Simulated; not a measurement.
# Relaxation around an O vacancy in In₂O₃

An O vacancy in In₂O₃, a crystal with space group R3̄c: neutral, in a supercell of 79 atoms. The atoms were relaxed with r²SCAN.

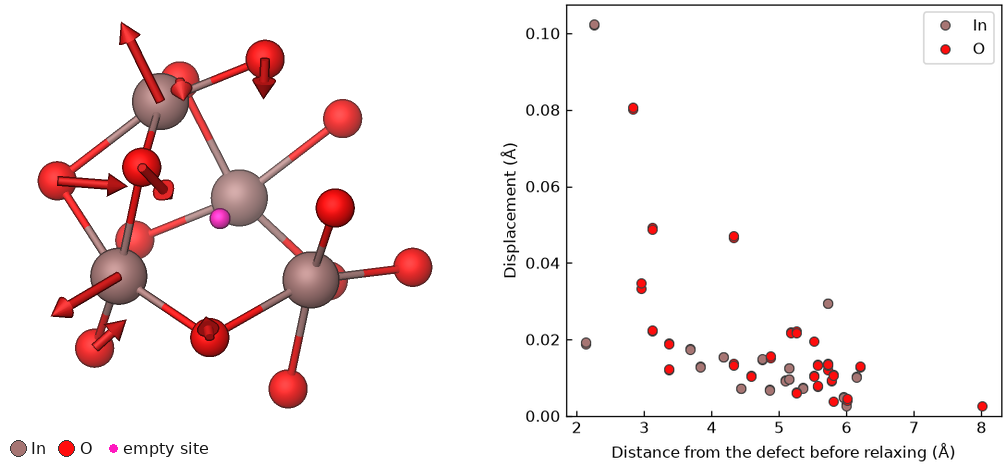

Left: the surroundings of the defect before relaxing, with arrows 15 times as long as the displacements. Right: how far each atom moves.

The nearest neighbours of the empty site are four In. Their distance from it grows from 2.19 to 2.25 Å on average. The largest displacement is 0.10 Å; beyond 5.5 Å, half the shortest distance between a defect and its periodic image, no atom moves by more than 0.03 Å.

The run (relaxation of atoms, r2SCAN, In32O47, 79 atoms, k-mesh 1×1×1, cutoff 500 eV) took 1.7 min on 8 threads of Arm Neoverse V2, shared host.
